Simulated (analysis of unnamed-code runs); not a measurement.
# Formation energy of V_F in MgF₂

An F vacancy (V_F) in MgF₂ (Pnnm), in a supercell of 72 atoms. The energies are PBEsol results of Quantum ESPRESSO. Zero on the horizontal axis is the valence edge.

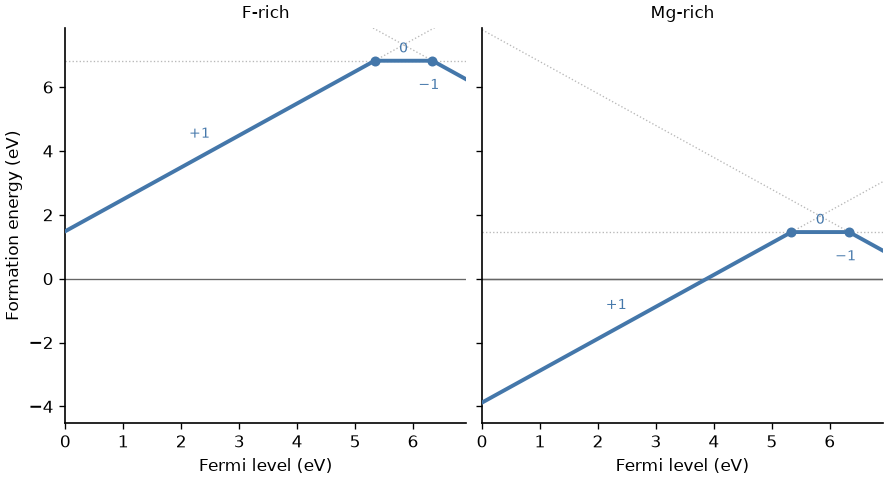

From the valence edge to the conduction edge the lowest charge state goes +1 → 0 → −1. The transition levels are ε(+1/0) = 5.34 eV and ε(0/−1) = 6.33 eV above the valence edge. Going from F-rich to Mg-rich conditions lowers all formation energies by 5.36 eV and leaves the transition levels where they are. Dotted lines continue the other charge states. Under Mg-rich conditions the energy falls below zero for some positions of the Fermi level, where the crystal would take up the defect by itself. Each limit is set by that element alone; where another compound of these elements is stable, the true range is narrower. Charge states from +1 to −1 were run. The corrections for finite cell size reach 0.44 eV. The gap of 6.92 eV is that of PBEsol, which is as a rule too small; with a hybrid functional levels can move by an eV or more too. Whether MgF₂ takes this structure at room conditions isn't tested here.

Unless a measurement is named, the values are calculated.

Measured cost of this study's runs, whether or not they are used above (Quantum ESPRESSO's pw.x and pp.x, relaxation of atoms and post-processing, Mg24F47, 71 atoms, cutoff 367.4 eV), all on 4 MPI ranks of Arm Neoverse V2, shared host:

| level | charge | wall time |
| --- | --- | --- |
| PBEsol | -1 | 8.9 min |
| PBEsol | +1 | 13 min |
| PBEsol, spin-polarised | 0 | 17 min |
